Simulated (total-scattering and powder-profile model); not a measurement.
# Preferred orientation in the powder pattern of AlV₃

AlV₃ in the orthorhombic space group Cmmm, a = 3.087 Å, b = 4.288 Å and c = 8.471 Å (computed by DFT). The lines were simulated for Cu Kα₁ radiation, once for crystallites that point in all directions alike and once for a sample with a preferred orientation. Lines that stand closer than their width are drawn as one, and each pattern is scaled to its own strongest.

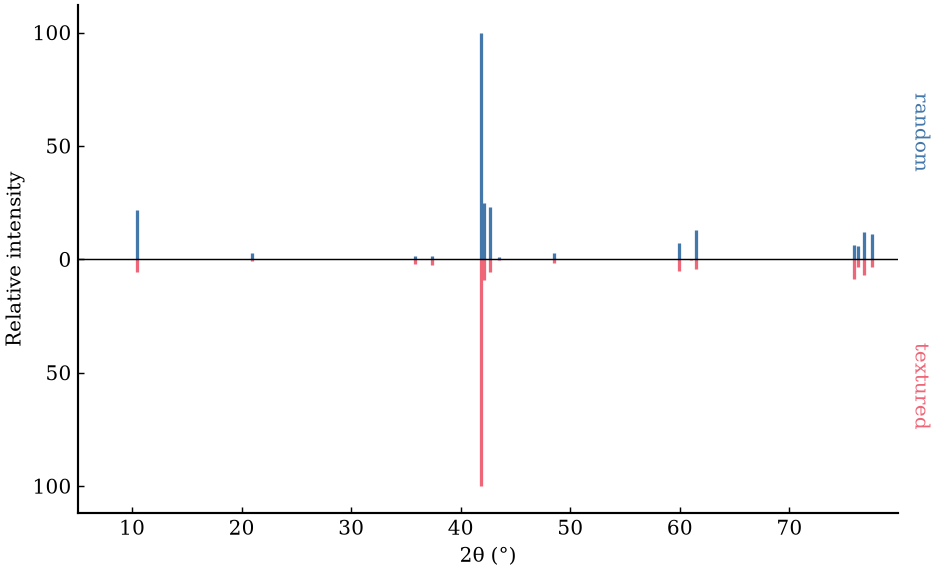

The clearest sign is the peak at 42.7°, (004): 23 % of the strongest in the random powder, 6 % in the textured one. The texture follows the March–Dollase function with parameter 0.5, under 1: crystallites lie mostly with (111) planes parallel to the sample's surface, as plates do, and reflections of planes near to them gain. Positions don't change, so such a pattern still fits the lattice but not the intensities that the structure alone would give. The structure is taken as given: this run doesn't tell whether it is the form that the compound takes at room conditions.
